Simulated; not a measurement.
# Gaps and forces of glassy 58SiO2-42ZnO (mol %) (67 atoms) up the ladder of functionals

What does exact exchange change in glassy 58SiO2-42ZnO (mol %) (67 atoms)?

Program: an electronic-structure code. Level of theory: Kohn-Sham DFT, PBE, PAW (set soft_2), plane waves. Results are calculated unless marked as measured.

### 1. The structure

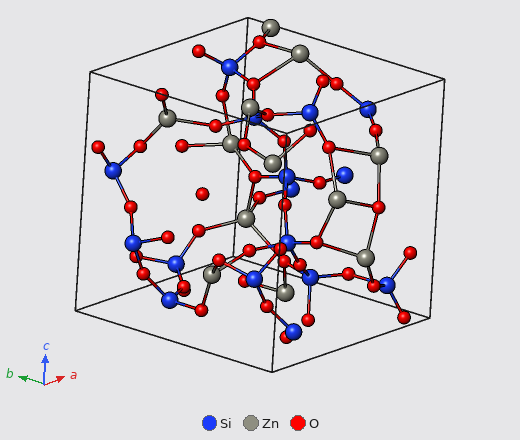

The starting structure, seen from a free direction (silicon blue, zinc grey, oxygen red). Bonds to atoms that aren't drawn are left out. Some periodic images of atoms are drawn too.

The cell holds 67 atoms: 15 Si, 11 Zn and 41 O. Its edges and angles: a = 9.780 Å, b = 9.780 Å, c = 9.780 Å, α = 90.0°, β = 90.0°, γ = 90.0°. 67 atoms (15 Si, 11 Zn, 41 O) placed at random at 3.12 g/cm³, melted at 4000 K for 10 ps at fixed volume with the Morse and Coulomb pair potential with partial charges (Pedone, Malavasi, Menziani, Cormack and Segre, J. Phys. Chem. B 110, 11780 (2006)). Quenched from 4000 K to 300 K at 500 K/ps and fixed volume, held 10 ps at zero pressure.

Limits known from the start: The quench rate of 500 K/ps is orders of magnitude faster than experiment, which tends to freeze in extra defects. The starting topology of bonds comes from the classical model, and needn't be the one that DFT or experiment would give. Only the Γ point is sampled, in a cell whose shortest periodic width is 10 Å.

### 2. Plane-wave single point

This run is the reference for what follows, at a cutoff of 420 eV.

The input, input.yaml:

```yaml
crystal:
  lattice:
    - [9.78013, 0.0, 0.0]
    - [0.0, 9.78013, 0.0]
    - [0.0, 0.0, 9.78013]
  atoms:
    - { symbol: Si, position: [0.18596, 0.67517, 0.0858] }
    - { symbol: Si, position: [0.12796, 0.95309, 0.5692] }
    - { symbol: Si, position: [0.063, 0.1654, 0.33331] }
    - { symbol: Si, position: [0.83074, 0.09354, 0.15128] }
    - { symbol: Si, position: [0.48324, 0.26299, 0.90942] }
    - { symbol: Si, position: [0.6722, 0.35615, 0.15254] }
    - { symbol: Si, position: [0.95569, 0.33894, 0.79623] }
    - { symbol: Si, position: [0.43653, 0.29918, 0.36532] }
    - { symbol: Si, position: [0.43915, 0.85031, 0.1344] }
    - { symbol: Si, position: [0.00038, 0.73224, 0.35134] }
    - { symbol: Si, position: [0.50088, 0.55402, 0.81184] }
    - { symbol: Si, position: [0.25522, 0.10137, 0.08523] }
    - { symbol: Si, position: [0.65759, 0.81219, 0.91784] }
    - { symbol: Si, position: [0.95463, 0.43369, 0.49637] }
    - { symbol: Si, position: [0.63726, 0.47771, 0.55069] }
    - { symbol: Zn, position: [0.01889, 0.07471, 0.85036] }
    - { symbol: Zn, position: [0.25474, 0.79615, 0.79992] }
    - { symbol: Zn, position: [0.7991, 0.57401, 0.00398] }
    - { symbol: Zn, position: [0.67006, 0.69307, 0.3124] }
    - { symbol: Zn, position: [0.12931, 0.42934, 0.26892] }
    - { symbol: Zn, position: [0.70507, 0.81705, 0.58554] }
    - { symbol: Zn, position: [0.23696, 0.37323, 0.95765] }
    - { symbol: Zn, position: [0.98441, 0.87148, 0.99339] }
    - { symbol: Zn, position: [0.70581, 0.07571, 0.7261] }
    - { symbol: Zn, position: [0.44593, 0.07088, 0.60331] }
    - { symbol: Zn, position: [0.57041, 0.0071, 0.34679] }
    - { symbol: O, position: [0.60679, 0.64934, 0.90074] }
    - { symbol: O, position: [0.42121, 0.14183, 0.41163] }
    - { symbol: O, position: [0.12996, 0.73494, 0.94337] }
    - { symbol: O, position: [0.84847, 0.21093, 0.76497] }
    - { symbol: O, position: [0.12073, 0.08907, 0.466] }
    - { symbol: O, position: [0.54774, 0.31582, 0.24406] }
    - { symbol: O, position: [0.41265, 0.41931, 0.87588] }
    - { symbol: O, position: [0.89397, 0.04717, 0.01433] }
    - { symbol: O, position: [0.68616, 0.0476, 0.19376] }
    - { symbol: O, position: [0.38934, 0.65727, 0.77341] }
    - { symbol: O, position: [0.52938, 0.81712, 0.26158] }
    - { symbol: O, position: [0.27766, 0.94061, 0.64057] }
    - { symbol: O, position: [0.64235, 0.63988, 0.50815] }
    - { symbol: O, position: [0.52067, 0.38857, 0.48247] }
    - { symbol: O, position: [0.34786, 0.98153, 0.15348] }
    - { symbol: O, position: [0.0122, 0.30809, 0.38719] }
    - { symbol: O, position: [0.78534, 0.4261, 0.50502] }
    - { symbol: O, position: [0.01226, 0.57045, 0.41534] }
    - { symbol: O, position: [0.61163, 0.30747, 0.00062] }
    - { symbol: O, position: [0.29308, 0.37596, 0.34632] }
    - { symbol: O, position: [0.84812, 0.76984, 0.33988] }
    - { symbol: O, position: [0.70279, 0.515, 0.17184] }
    - { symbol: O, position: [0.09, 0.82438, 0.45847] }
    - { symbol: O, position: [0.6037, 0.47604, 0.7071] }
    - { symbol: O, position: [0.94223, 0.07286, 0.26679] }
    - { symbol: O, position: [0.50959, 0.17821, 0.77992] }
    - { symbol: O, position: [0.70052, 0.87236, 0.77459] }
    - { symbol: O, position: [0.00492, 0.40539, 0.64073] }
    - { symbol: O, position: [0.80951, 0.27265, 0.15771] }
    - { symbol: O, position: [0.17304, 0.50448, 0.09066] }
    - { symbol: O, position: [0.89392, 0.45565, 0.88699] }
    - { symbol: O, position: [0.1718, 0.01651, 0.96895] }
    - { symbol: O, position: [0.33291, 0.7233, 0.09625] }
    - { symbol: O, position: [0.16109, 0.16986, 0.1961] }
    - { symbol: O, position: [0.62724, 0.00234, 0.54694] }
    - { symbol: O, position: [0.02771, 0.95819, 0.68955] }
    - { symbol: O, position: [0.79984, 0.78089, 0.99955] }
    - { symbol: O, position: [0.533, 0.87503, 0.99742] }
    - { symbol: O, position: [0.08588, 0.2748, 0.86311] }
    - { symbol: O, position: [0.076, 0.73027, 0.20726] }
    - { symbol: O, position: [0.3529, 0.21061, 0.01279] }
kpoints:
  mp_grid: { grid: [1, 1, 1] }
hamiltonian:
  xc: pbe
scf:
  occupations: { method: fixed }
output:
  forces: true
  stress: true
  populations: true
  dos:
    method: { smearing: { sigma: 0.08 } }
    de: 0.1
    projected: { site_lists: { O: [O], Si: [Si], Zn: [Zn] } }
  eigenvalues: true
  write_density: true
  write_potential: true
  volumetric_format: npy
```

On the command line:

```console
> dft run input.yaml --threads 4 --pin off --max-ram 8192MiB --backend cpu --events-out ev --progress --plain --runs-dir out
```

Numbers of over 12 decimals in the logs are rounded to 6 here.

What it wrote:

```text
Engine: dft, x86_64-unknown-linux-gnu
Pseudopotentials: kind: paw
Pseudopotential: Si, paw, valence charge 4, recommended cutoff 420 eV (normal), Si.paw
Pseudopotential: Zn, paw, valence charge 12, recommended cutoff 420 eV (normal), Zn.paw
Pseudopotential: O, paw, valence charge 6, recommended cutoff 420 eV (normal), O.paw
[... 5 lines on functional and potentials left out ...]
Crystal: 67 atoms, lattice volume = 935.479 Å³
Basis set: ecut = 420 eV, 18325 PW (Γ), exchange–correlation on 144×144×144 points (8 copies of the dense FFT grid, shifted against one another)
Bands: 286, of which v1, the nominal top of the filled ones, is band 219 counted from 1 (218 counted from 0)
Symmetry: 1 space group operations
Space group: P1 (ITA 1), of the structure as read, at distance tolerance 9.8e-5 Å
k-points: 1
[... 7 lines on functional and potentials left out ...]
Initial density: superposition of atomic densities (neutral atoms: chi_scale 0, normalization atom), corrected by the library's trained network
Initial wavefunctions: pseudopotential atomic-orbital guess
Functional: x = pbe(κ = 0.804, μ = 0.219515), c = pbe(β = 0.066725)
SCF iter   1: F=—  HF=-69352.900311 eV  |F-HF|=—  |Δ(HF+E_count)|=         —  Δρ=2.60e-3  dr2=8.13e-2  ethr=1.77e-3  ⟨swp⟩=5.0  Hψ=1037  notcnv=0  defer=65
preconditioner: auto → Resta (q_TF=auto, 2.404 Å⁻¹)  ε∞=4.0  [insulator: Δε(μ)=2.387 eV  Ē_g=14.648 eV  n_scr=250 (ndim 8)  ℏωp=25.4 eV  f_vac=0.185  ε∞_Penn≈4.0]
SCF iter   2: F=—  HF=-69352.896198 eV  |F-HF|=—  |Δ(HF+E_count)|=   4.11e-3  Δρ=1.38e-3  dr2=2.00e-2  ethr=1.86e-5  ⟨swp⟩=2.0  Hψ=503  notcnv=0  defer=65
SCF iter   3: F=—  HF=-69352.895844 eV  |F-HF|=—  |Δ(HF+E_count)|=   3.54e-4  Δρ=5.91e-4  dr2=6.59e-3  ethr=4.56e-6  ⟨swp⟩=2.0  Hψ=409  notcnv=0  defer=65
SCF iter   4: F=—  HF=-69352.895128 eV  |F-HF|=—  |Δ(HF+E_count)|=   7.17e-4  Δρ=2.80e-4  dr2=9.24e-4  ethr=1.50e-6  ⟨swp⟩=2.0  Hψ=409  notcnv=0  defer=65
SCF iter   5: F=—  HF=-69352.894981 eV  |F-HF|=—  |Δ(HF+E_count)|=   1.47e-4  Δρ=1.48e-4  dr2=2.47e-4  ethr=2.11e-7  ⟨swp⟩=2.0  Hψ=407  notcnv=0  defer=65
SCF iter   6: F=—  HF=-69352.895020 eV  |F-HF|=—  |Δ(HF+E_count)|=   3.86e-5  Δρ=5.71e-5  dr2=4.23e-5  ethr=5.63e-8  ⟨swp⟩=2.0  Hψ=404  notcnv=0  defer=63
SCF iter   7: F=—  HF=-69352.895862 eV  |F-HF|=—  |Δ(HF+E_count)|=   8.42e-4  Δρ=2.79e-5  dr2=8.16e-6  ethr=9.65e-9  ⟨swp⟩=2.0  Hψ=482  notcnv=0  defer=63
SCF iter   8: F=—  HF=-69352.895862 eV  |F-HF|=—  |Δ(HF+E_count)|=   4.20e-7  Δρ=1.01e-5  dr2=1.41e-6  ethr=1.86e-9  ⟨swp⟩=2.0  Hψ=419  notcnv=0  defer=63
SCF iter   9: F=—  HF=-69352.895863 eV  |F-HF|=—  |Δ(HF+E_count)|=   5.12e-7  Δρ=8.10e-6  dr2=5.02e-7  ethr=3.22e-10  ⟨swp⟩=2.0  Hψ=441  notcnv=0  defer=63
SCF iter  10: F=-69352.895863 eV  HF=-69352.895863 eV  |F-HF|=8.93e-9  |Δ(HF+E_count)|=   1.39e-7  Δρ=2.01e-6  dr2=4.73e-8  ethr=2.28e-11  ⟨swp⟩=19.0  Hψ=2761  notcnv=0
SCF 1 converged in 10 iterations: F = -69352.895863 eV  dr2 = 4.73e-8
  greatest PAW one-centre occupation: 0.993 electrons in one spin orbital (limit 2), on the Zn atom at site 22 (counted from 0), in its partial waves of l = 2
WARN: The input density's exchange-correlation potential varies sharply where the density is thin. Do not read a vacuum level from v_tot or v_xc, or from such a field of the output density. On a cell that repeats whose density bears no net charge and no dipole along the vacuum's axis use v_es (v_loc + v_h of the components); [...]
SCF converged after 10 iterations
Free energy (F): -69352.895863 eV
Harris-Foulkes:  -69352.895863 eV  (|F-HF|=8.93e-9)
Internal energy: -69352.895863 eV  (E = F + TS)
E sigma→0 (E₀):  -69352.895863 eV
Fermi energy:    3.640256 eV
--- Per-component energies (eV) ---
  E_band       = -1415.339768
  E_kinetic    = 9406.850239
  E_local      = -46787.929383  (includes V_loc(G=0)·N_el)
  E_nonlocal   = 9164.499226
  E_hartree    = 18977.120625
  E_xc         = -5368.336618
  E_vxc        = -5142.778994  (∫ρ·V_xc dr)
  E_paw        = -34376.127409  (= ΣΔE_a)
  E_vpaw       = -6010.325367  (= ΣTr[D̂ρ^β])
  E_aug_tail   = 0.100129  (compensation charges beyond the density's cutoff)
  E_ewald      = -20369.072672
  E_smearing   = -0.000000  (= −TS)
  E_closure    = -0.000000  (closes the sum)
  Σ components = -69352.895863   (vs F -69352.895863, Δ=0.00e0)
--- Forces (eV/Å), atoms counted from 1 ---
  atom   1  Si    -3.96617283    -2.23579459     0.49797451
  atom   2  Si     0.70836322    -0.20435404    -3.61643249
  atom   3  Si    -0.07109106    -4.17489336    -0.34968117
  atom   4  Si    -1.58996272     4.01063066     1.53699546
  atom   5  Si     0.48339892     1.86327228     2.30631029
  atom   6  Si    -0.30390876    -0.75748879    -1.45539232
  atom   7  Si    -3.00310431     0.72999709    -1.70000226
  atom   8  Si     0.05899154     2.12824258     0.71578286
  atom   9  Si    -0.28144613    -0.92999158    -2.17922095
  atom  10  Si     1.31737362     0.04315335     2.79615128
  atom  11  Si     0.73456500    -0.27345834     0.09838709
  atom  12  Si    -0.64126015    -3.73431633    -1.41581245
  atom  13  Si     1.26638733    -2.78393084     0.73528274
  atom  14  Si    -2.59432914    -0.04798519    -2.24811877
[...]
atom  66  O      1.54902713    -0.30358655    -2.36762875
  atom  67  O      1.28719764     1.31853811    -0.82333973
  max |Σ_I F_I| component: 6.50e-5 eV/Å
--- Stress (GPa, compression-positive) ---
        5.645893      -2.014210       1.088988
       -2.014209       2.521492      -2.219402
        1.088987      -2.219403       5.485358
  P = ⅓ Tr σ = 4.5509 GPa (45.509 kbar)
--- Band table (eV) ---
  k-point 0: bands = ["-17.3753", "-17.1952", "-16.9457", "-16.6520", [... 270 levels ...], "13.2350", "13.2707", "13.3594", "13.4116", "13.4789", "13.5418", "13.6092", "13.6703", "13.7091", "13.7731", "13.8133", "13.9556"]
--- Löwdin populations: 67 sites ---
  site symbol       q [e]
     0     Si      2.3032
     1     Si      2.3124
     2     Si      2.2287
[...]
66      O      6.8402
  spilling = 0.011259 (of n_electrons = 438.000000)
```

It took 11 s on 4 threads of AMD EPYC 7B13 (Zen 3), shared host; peak memory 1.2 GiB; 35 s of CPU time.

Reading the cycles: dr2 is the Hartree energy of the density residual (eV), the measure of convergence; HF is the Harris–Foulkes estimate of the energy, which meets the free energy F at convergence.

The program notes that the exchange-correlation potential is rough where the density is thin.

Read from the output:

```yaml
free_energy: -69352.8959 eV
free_energy_per_atom: -1035.1178 eV/atom
scf_cycles: 10
pressure: 4.551 GPa
r_m_s_force_component: 1.392 eV/Å
longest_force: 4.712 eV/Å
fermi_energy: 3.64 eV
spacing_of_highest_filled_and_lowest_empty_level: 2.331 eV
spilling_of_the_projection: 0.01126
```

The r.m.s. force component of 1.4 eV/Å and the pressure of 4.6 GPa set the scale for the differences below.

(Continued in part 2 of 3.)

[Logs are printed without paths, hosts, clocks, repeated set-up lines and the standing remarks that a program may print on its own settings, such as how far it seeks lower states.]

[Hosts, paths, dates, database ids (printed as entryN), source tags and the programs' standing remarks are cut or masked in the printed files.]
